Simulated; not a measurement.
## Cost against accuracy in the optics of SnSe2

Settings are changed, step by step, from a base run on SnSe2.

Calculated with an electronic-structure code; DFT, PBE, plane-wave PAW, default files, scalar-relativistic, independent-particle optical response without local fields.

**1. The starting structure**

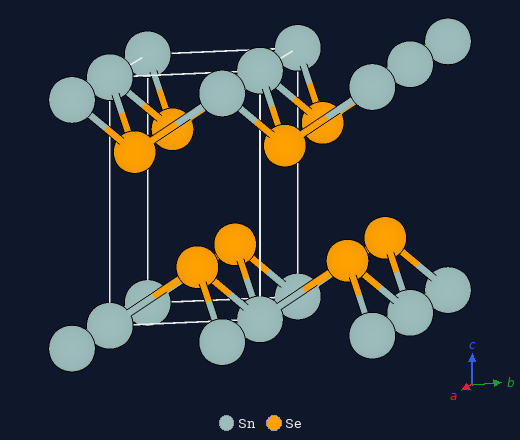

The starting structure, seen slightly off an axis (tin teal, selenium orange). 2×2×1 cells are drawn. Bonds to atoms that aren't drawn are left out. Some periodic images of atoms are drawn too.

**2. Spectrum**

With the density converged, the vertical transitions are summed over the zone.

Input file input.yaml:

```yaml
crystal:
  lattice:
    - [3.811, 0.0, 0.0]
    - [-1.9055, 3.3004228138, 0.0]
    - [0.0, 0.0, 6.136]
  atoms:
    - { symbol: Sn, position: [0.0, 0.0, 0.0] }
    - { symbol: Se, position: [0.6666666667, 0.3333333333, 0.751] }
    - { symbol: Se, position: [0.3333333333, 0.6666666667, 0.249] }
kpoints:
  mp_grid: { grid: [7, 7, 4] }
scf:
  occupations: { method: fixed }
hamiltonian:
  xc: pbe
  pseudopotentials: { kind: paw }
output:
  optics:
    e_range: [0, 22]
    de: 0.05
    sigma: 0.2
    nscf_kmesh: { grid: [12, 12, 5] }
    bands: { spectra_wanted_up_to: 22 }
```

Command:

```bash
$ dft run input.yaml --threads 4 --pin off --max-ram 8192MiB --backend cpu --events-out ev --progress --plain --runs-dir out
```

Numbers of over 12 decimals in the logs are rounded to 6 here.

Log:

```text
[...]
Crystal: 3 atoms, lattice volume = 77.178 Å³
Basis set: ecut = 420 eV, 1485 PW (Γ)
Bands: 28, of which v1, the nominal top of the filled ones, is band 23 counted from 1 (22 counted from 0)
[...]
Space group: P-3m1 (ITA 164), of the structure as read, at distance tolerance 4.3e-5 Å
k-points: 28 of 196
[...]
preconditioner: auto → Resta (q_TF=auto, 2.503 Å⁻¹)  ε∞=2.8  [insulator: Δε(μ)=0.833 eV  Ē_g=16.243 eV  n_scr=22 (ndim 8)  ℏωp=21.6 eV  f_vac=0.080  ε∞_Penn≈2.8]
[...]
SCF 1 converged in 9 iterations: F = -16963.270390 eV  dr2 = 1.03e-12
[...]
SCF converged after 9 iterations
Free energy (F): -16963.270390 eV
[...]
Fermi energy:    8.106149 eV
[...]
(head of the table of spectra)
# eps_inf(xx yy zz) = 11.713952 11.713952 11.146198
# eps_inf_bands = all
# eps_inf_summed_bands(xx yy zz) = 11.669494 11.669494 11.101696
# eps_inf_completed(xx yy zz) = 11.713952 11.713952 11.146198
# k_sum = mesh_cells
# eps2_relative_error = 0.0012
# eps_inf_relative_error = 0.0037
# f_sum_n_eff(xx yy zz) = 23.820955 23.820955 23.834117 of n_electrons = 46.000000
# f_sum_n_eff_momentum_only(xx yy zz) = 17.672715 17.672715 17.552072
# n_bands = 67
# n_bands_set_by = photon_energy
# valid_up_to_ev = 32.582277
# evaluated_top_ev = 83.800000
# all_electron_strengths = true
# band_completion = completed
# lanczos_steps = 6
# wanted_up_to_ev = 22.000000
# change_inside_cells = 0.0007 (estimated)
```

Elapsed: 34 s, on 4 threads of Intel Xeon Platinum 8488C (Sapphire Rapids), shared host; peak memory 1.3 GiB; 2.2 min of CPU time.

Numbers from this step:

```
electronic dielectric constant ε∞, mean over x, y and z (by symmetry where fewer were run)                                                          : 11.52
absorption onset, first axis (α over 10⁴ cm⁻¹, or the direct gap if that lies higher)                                                               : 1.237 eV
main peak of Im epsilon, first axis                                                                                                                 : 3.877 eV
centre of weight of the strongest loss peak in the window                                                                                           : 17.44 eV
photocurrent from vertical transitions in a film 500 nm thick on a perfect mirror (two passes), AM1.5G, no front reflection, all carriers collected : 39.62 mA/cm²
least direct gap on the mesh                                                                                                                        : 1.104 eV
bands summed                                                                                                                                        : 67
spectra valid up to                                                                                                                                 : 32.58 eV
program's estimate of the k-sum error in Im epsilon                                                                                                 : 0.12 %
electrons in the f-sum                                                                                                                              : 23.82
```

The Im ε has structure finer than the step of the table below, so its rows give means over 1 eV, whole bins alone (the curve runs from 0 to 22 eV). Peaks (eV: height): E ∥ x or y 3.9: 18.0, 8.4: 5.23; E ∥ z 1.9: 10.0, 5.1: 17.1, 8.4: 5.72.

Table of Im ε by photon energy; means over each step:

| photon energy (eV) | E ∥ x or y | E ∥ z |
| --- | --- | --- |
| 1 | 0.432 | 1.04 |
| 2 | 5.09 | 8.81 |
| 3 | 9.31 | 4.25 |
| 4 | 16.8 | 5.51 |
| 5 | 14.7 | 14.5 |
| 6 | 8.37 | 13.1 |
| 7 | 4.16 | 5.23 |
| 8 | 3.68 | 4.25 |
| 9 | 3.68 | 4.59 |
| 10 | 2.14 | 2.72 |
| 11 | 1.54 | 1.49 |
| 12 | 1.07 | 1.21 |
| 13 | 0.940 | 0.792 |
| 14 | 0.790 | 0.615 |
| 15 | 0.487 | 0.421 |
| 16 | 0.369 | 0.378 |
| 17 | 0.298 | 0.322 |
| 18 | 0.268 | 0.280 |
| 19 | 0.211 | 0.213 |
| 20 | 0.182 | 0.180 |
| 21 | 0.161 | 0.161 |

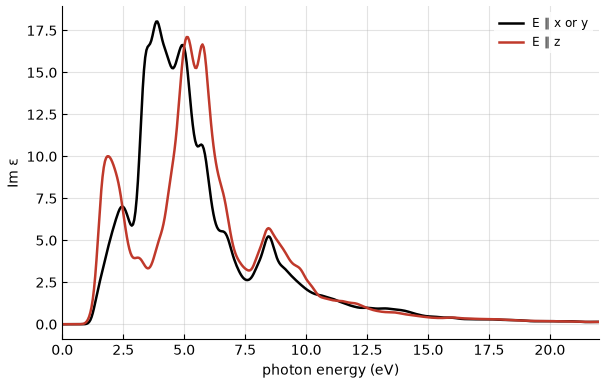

Im ε, plotted against photon energy.

**3. Sum at the mesh points, 10×10×5**

Without k·p interpolation the sum runs over the mesh points alone, as most programs do it; it is cheaper and noisier.

Edit input.yaml of step 2 so:

```diff
@@ -21,3 +21,4 @@
     sigma: 0.2
-    nscf_kmesh: { grid: [12, 12, 5] }
+    nscf_kmesh: { grid: [10, 10, 5] }
+    kdotp_interpolation: "off"
     bands: { spectra_wanted_up_to: 22 }
```

Log:

```text
[...]
Crystal: 3 atoms, lattice volume = 77.178 Å³
Basis set: ecut = 420 eV, 1485 PW (Γ)
Bands: 28, of which v1, the nominal top of the filled ones, is band 23 counted from 1 (22 counted from 0)
[...]
k-points: 28 of 196
[...]
SCF 1 converged in 9 iterations: F = -16963.270390 eV  dr2 = 1.03e-12
[...]
SCF converged after 9 iterations
Free energy (F): -16963.270390 eV
[...]
Fermi energy:    8.106149 eV
[...]
(head of the table of spectra)
# eps_inf(xx yy zz) = 11.925367 11.925367 11.303386
# eps_inf_bands = all
# eps_inf_summed_bands(xx yy zz) = 11.880891 11.880891 11.258933
# eps_inf_completed(xx yy zz) = 11.925367 11.925367 11.303386
# k_sum = mesh_points (output.optics.kdotp_interpolation: off)
# eps_inf_relative_error = 0.0262
# f_sum_n_eff(xx yy zz) = 23.858430 23.858430 23.861563 of n_electrons = 46.000000
# f_sum_n_eff_momentum_only(xx yy zz) = 17.707710 17.707710 17.566265
# n_bands = 67
# n_bands_set_by = photon_energy
# valid_up_to_ev = 32.608202
# evaluated_top_ev = 83.550000
# all_electron_strengths = true
# band_completion = completed
# lanczos_steps = 6
# wanted_up_to_ev = 22.000000
```

The job ended after 5.2 s (4 threads; peak memory 0.68 GiB).

Numbers from this step:

```
electronic dielectric constant ε∞, mean over x, y and z (by symmetry where fewer were run) : 11.72
centre of weight of the strongest loss peak in the window                                  : 17.45 eV
spectra valid up to                                                                        : 32.61 eV
electrons in the f-sum                                                                     : 23.86
```

The sum runs over mesh points 0.20 Å⁻¹ apart with no interpolation, so peaks are partly noise of the mesh and static values carry its error.

The Im ε, E ∥ x or y has structure finer than the step of the table below, so its rows give means over 1 eV, whole bins alone (the curve runs from 0 to 22 eV). Peaks (eV: height): base run 3.9: 18.0, 8.4: 5.23; sum at the mesh points, 10×10×5 3.5: 18.2, 4.5: 17.8, 5.0: 16.9, 8.4: 5.69.

The runs together, line E ∥ x or y. Table of Im ε, E ∥ x or y by photon energy; means over each step:

| photon energy (eV) | base run | sum at the mesh points, 10×10×5 |
| --- | --- | --- |
| 1 | 0.432 | 0.581 |
| 2 | 5.09 | 5.31 |
| 3 | 9.31 | 9.96 |
| 4 | 16.8 | 16.2 |
| 5 | 14.7 | 15.0 |
| 6 | 8.37 | 8.23 |
| 7 | 4.16 | 4.07 |
| 8 | 3.68 | 3.80 |
| 9 | 3.68 | 3.66 |
| 10 | 2.14 | 2.06 |
| 11 | 1.54 | 1.57 |
| 12 | 1.07 | 1.09 |
| 13 | 0.940 | 0.925 |
| 14 | 0.790 | 0.800 |
| 15 | 0.487 | 0.483 |
| 16 | 0.369 | 0.362 |
| 17 | 0.298 | 0.312 |
| 18 | 0.268 | 0.257 |
| 19 | 0.211 | 0.214 |
| 20 | 0.182 | 0.182 |
| 21 | 0.161 | 0.160 |

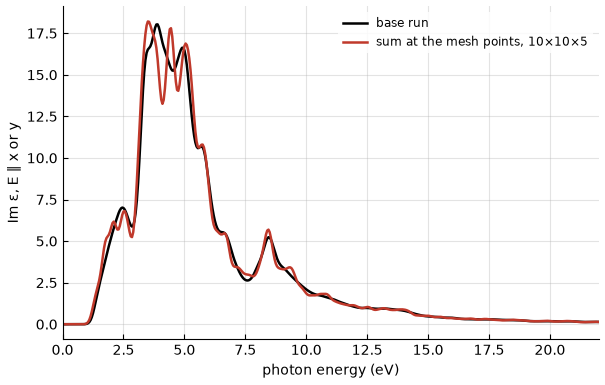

Im ε, E ∥ x or y against photon energy.

ε∞ goes from 11.5 to 11.7, the least direct gap stays at 1.10 eV and the centre of weight of the strongest loss peak stays at 17.4 eV, in 15 % of the base run's time.

**4. Norm-conserving files**

Against step 2, at the same geometry, the potentials and the cutoff change.

Another family of potentials for the same physics.

This step: DFT, PBE, plane waves, norm-conserving files, scalar-relativistic, independent-particle optical response without local fields.

input.yaml, the sections that differ from step 3:

```yaml
hamiltonian:
  xc: pbe
  pseudopotentials: { kind: nc }
output:
  optics:
    e_range: [0, 22]
    de: 0.05
    sigma: 0.2
    nscf_kmesh: { grid: [12, 12, 5] }
    bands: { spectra_wanted_up_to: 22 }
# crystal, kpoints, scf: as in step 3
```

The cutoff isn't typed and follows the default for these files.

Log:

```text
[...]
Crystal: 3 atoms, lattice volume = 77.178 Å³
Basis set: ecut = 1170.089609 eV, 7055 PW (Γ)
Bands: 28, of which v1, the nominal top of the filled ones, is band 23 counted from 1 (22 counted from 0)
[...]
k-points: 28 of 196
[...]
SCF 1 converged in 8 iterations: F = -8806.860072 eV  dr2 = 4.18e-8
[...]
SCF converged after 8 iterations
Free energy (F): -8806.860072 eV
[...]
Fermi energy:    8.534297 eV
[...]
(head of the table of spectra)
# eps_inf(xx yy zz) = 11.724755 11.724755 11.206799
# eps_inf_bands = all
# eps_inf_summed_bands(xx yy zz) = 11.659327 11.659327 11.141482
# eps_inf_completed(xx yy zz) = 11.724755 11.724755 11.206799
# k_sum = mesh_cells
# eps2_relative_error = 0.0012
# eps_inf_relative_error = 0.0037
# f_sum_n_eff(xx yy zz) = 26.065596 26.065596 26.089033 of n_electrons = 46.000000
# f_sum_n_eff_momentum_only(xx yy zz) = 24.623923 24.623923 24.609946
# n_bands = 68
# n_bands_set_by = photon_energy
# valid_up_to_ev = 33.153347
# evaluated_top_ev = 84.250000
# band_completion = completed
# lanczos_steps = 10
# wanted_up_to_ev = 22.000000
# change_inside_cells = 0.0007 (estimated)
```

It took 63 s on 4 threads; peak memory 2.4 GiB.

Numbers from this step:

| Quantity | Value |
| --- | --- |
| electronic dielectric constant ε∞, mean over x, y and z (by symmetry where fewer were run) | 11.55 |
| absorption onset, first axis (α over 10⁴ cm⁻¹, or the direct gap if that lies higher) | 1.233 eV |
| main peak of Im epsilon, first axis | 3.875 eV |
| centre of weight of the strongest loss peak in the window | 17.14 eV |
| photocurrent from vertical transitions in a film 500 nm thick on a perfect mirror (two passes), AM1.5G, no front reflection, all carriers collected | 39.80 mA/cm² |
| least direct gap on the mesh | 1.082 eV |
| bands summed | 68 |
| spectra valid up to | 33.15 eV |
| electrons in the f-sum | 26.07 |

The runs together, line E ∥ x or y. Table of Im ε, E ∥ x or y by photon energy; read off at these points:

| photon energy (eV) | base run | norm-conserving files |
| --- | --- | --- |
| 0.0 | 0 | 0 |
| 1.0 | 0.0277 | 0.0294 |
| 2.0 | 5.25 | 5.33 |
| 3.0 | 6.71 | 6.77 |
| 4.0 | 17.6 | 17.5 |
| 5.0 | 16.5 | 16.4 |
| 6.0 | 8.57 | 8.44 |
| 7.0 | 4.09 | 4.01 |
| 8.0 | 3.49 | 3.46 |
| 8.4 | 5.15 | 5.10 |
| 9.0 | 3.47 | 3.42 |
| 10.0 | 2.09 | 2.05 |
| 11.0 | 1.55 | 1.52 |
| 12.0 | 1.04 | 1.01 |
| 13.0 | 0.929 | 0.898 |
| 14.0 | 0.814 | 0.791 |
| 15.0 | 0.469 | 0.450 |
| 16.0 | 0.386 | 0.370 |
| 17.0 | 0.295 | 0.280 |
| 18.0 | 0.265 | 0.252 |
| 19.0 | 0.209 | 0.196 |
| 20.0 | 0.187 | 0.173 |
| 21.0 | 0.166 | 0.152 |
| 22.0 | 0.139 | 0.127 |

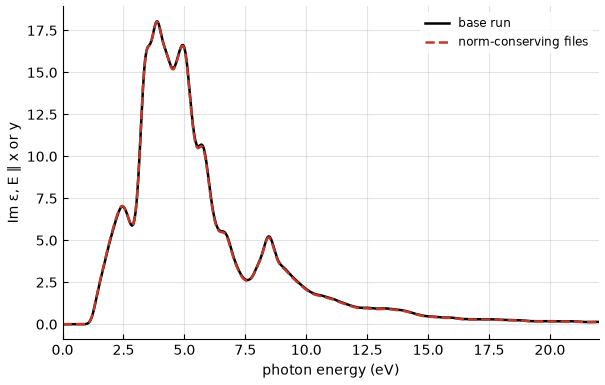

Im ε, E ∥ x or y, plotted against photon energy.

ε∞ goes from 11.5 to 11.6, the least direct gap goes from 1.10 to 1.08 eV, the onset goes from 1.24 to 1.23 eV and the main peak stays at 3.88 eV, at 1.8 times the base run's time.

**5. All-electron LAPW**

An all-electron basis checks the pseudopotential approximation; it sums at mesh points, without interpolation.

This step: DFT, PBE, all-electron LAPW, scalar-relativistic, independent-particle optical response without local fields.

Edit input.yaml of step 4 so:

```diff
@@ -15,3 +15,3 @@
   xc: pbe
-  pseudopotentials: { kind: nc }
+  pseudopotentials: { kind: all_electron, lapw: {} }
 output:
```

Log:

```text
[...]
Crystal: 3 atoms, lattice volume = 77.178 Å³
Basis set: ecut = 303.851100 eV, 941 PW (Γ), exchange–correlation at level 2
Bands: 42, of which v1, the nominal top of the filled ones, is band 35 counted from 1 (34 counted from 0)
[...]
k-points: 28 of 196
[...]
SCF 1 converged in 12 iterations: F = -300341.669279 eV  dr2 = 8.58e-12
[...]
SCF converged after 12 iterations
Free energy (F): -300341.669279 eV
[...]
Fermi energy:    9.517283 eV
[...]
(head of the table of spectra)
# eps_inf(xx yy zz) = 11.769143 11.769143 11.213120
# eps_inf_bands = summed_not_served
# eps_inf_summed_bands(xx yy zz) = 11.769143 11.769143 11.213120
# eps_inf_relative_error = 0.0142
# f_sum_n_eff(xx yy zz) = 26.490904 26.490904 26.394558 of n_electrons = 70.000000
# n_bands = 87
# n_bands_set_by = photon_energy
# valid_up_to_ev = 36.892965
# evaluated_top_ev = 247.500000
```

Elapsed: 22 s, on 4 threads; peak memory 0.92 GiB.

This step gave:

- electronic dielectric constant ε∞, mean over x, y and z (by symmetry where fewer were run): 11.58
- centre of weight of the strongest loss peak in the window: 17.69 eV
- least direct gap on the mesh: 1.108 eV
- bands summed: 87
- spectra valid up to: 36.89 eV
- electrons in the f-sum: 26.49

The sum runs over mesh points 0.20 Å⁻¹ apart with no interpolation, so peaks are partly noise of the mesh and static values carry its error.

The Im ε, E ∥ x or y has structure finer than the step of the table below, so its rows give means over 2 eV, whole bins alone (the curve runs from 0 to 22 eV). Peaks (eV: height): base run 3.9: 18.0, 8.4: 5.23; all-electron LAPW 3.5: 17.6, 4.2: 19.9, 4.9: 18.9, 8.4: 5.17.

The runs together, line E ∥ x or y. Im ε, E ∥ x or y against photon energy; means over each step:

| photon energy (eV) | base run | all-electron LAPW |
| --- | --- | --- |
| 2 | 4.34 | 4.45 |
| 4 | 15.5 | 15.5 |
| 6 | 8.81 | 8.74 |
| 8 | 3.71 | 3.74 |
| 10 | 2.26 | 2.27 |
| 12 | 1.13 | 1.13 |
| 14 | 0.760 | 0.758 |
| 16 | 0.371 | 0.372 |
| 18 | 0.266 | 0.268 |
| 20 | 0.183 | 0.181 |

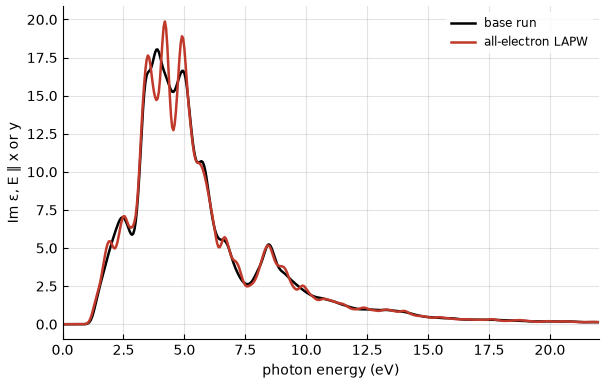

Im ε, E ∥ x or y against photon energy.

ε∞ goes from 11.5 to 11.6, the least direct gap goes from 1.10 to 1.11 eV and the centre of weight of the strongest loss peak goes from 17.4 to 17.7 eV, in 66 % of the base run's time. This run lacks the estimate for the higher bands; the summed bands alone gave 11.5 in the other. Part of this change is the error of a sum at mesh points without interpolation, not the method.

**6. Runs side by side**

Times are for 4 threads of Intel Xeon Platinum 8488C (Sapphire Rapids), shared host. The series side by side:

| no. | run | electronic dielectric constant ε∞, mean over x, y and z (by symmetry where fewer were run) | centre of weight of the strongest loss peak in the window (eV) | least direct gap on the mesh (eV) | time | memory (GiB) |
| --- | --- | --- | --- | --- | --- | --- |
| 1 | spectrum | 11.52 | 17.44 | 1.104 | 34 s | 1.3 |
| 2 | sum at the mesh points, 10×10×5 (k not converged) | 11.72 | 17.45 | 1.104 | 5.2 s | 0.68 |
| 3 | norm-conserving files | 11.55 | 17.14 | 1.082 | 63 s | 2.4 |
| 4 | all-electron LAPW (k not converged) | 11.58 | 17.69 | 1.108 | 22 s | 0.92 |

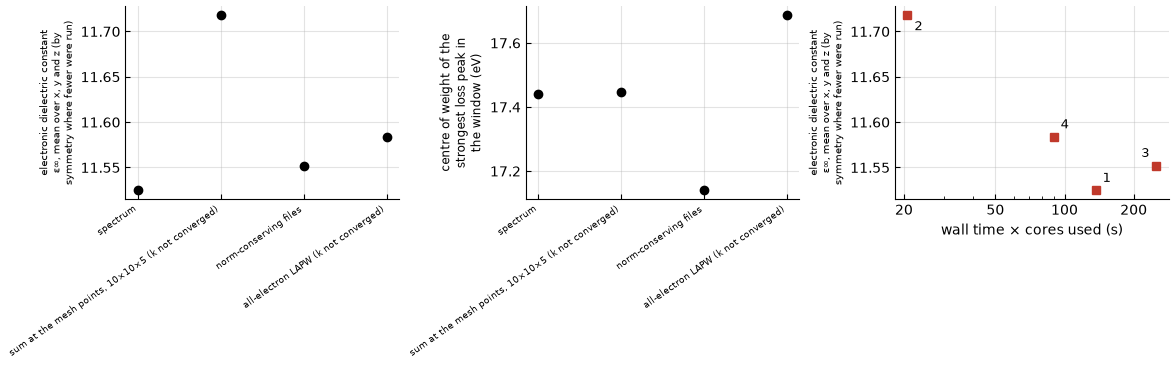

The series as plots; the last panel sets the first result against cost, with the runs numbered as in the table.

**7. Results**

* electronic dielectric constant ε∞, mean over x, y and z (by symmetry where fewer were run) (independent particles): 11.5
* absorption onset, first axis (α over 10⁴ cm⁻¹, or the direct gap if that lies higher): 1.24 eV
* main peak of Im epsilon, first axis: 3.88 eV
* centre of weight of the strongest loss peak in the window, first axis: 17.4 eV
* photocurrent from vertical transitions in a film 500 nm thick on a perfect mirror (two passes), AM1.5G, no front reflection, all carriers collected: 39.6 mA/cm²

**Reading.** ε∞ moves most in “sum at the mesh points, 10×10×5” (+2 %). It changes by under 1 % in “all-electron LAPW” and “norm-conserving files”. The absorption coefficient passes 10⁴ cm⁻¹ at 1.24 eV, in the infrared, so it absorbs across the visible. Across the runs of step 6 the electronic dielectric constant ε∞, mean over x, y and z (by symmetry where fewer were run) runs from 11.52 (spectrum) to 11.72 (sum at the mesh points, 10×10×5 (k not converged)), while the wall time spans a factor of 12. Excitons and phonon-assisted transitions are missing, and so are local fields; PBE gaps are as a rule too small, which pulls the onset down and ε∞ up. In the base run ε includes the program's bounded estimate of what the bands above those summed add. Spin-orbit coupling is left out although heavy atoms are present.

[Logs are printed without paths, hosts, clocks, repeated set-up lines and the standing remarks that a program may print on its own settings, such as how far it seeks lower states.]

[Hosts, paths, dates, database ids (printed as entryN), source tags and the programs' standing remarks are cut or masked in the printed files.]
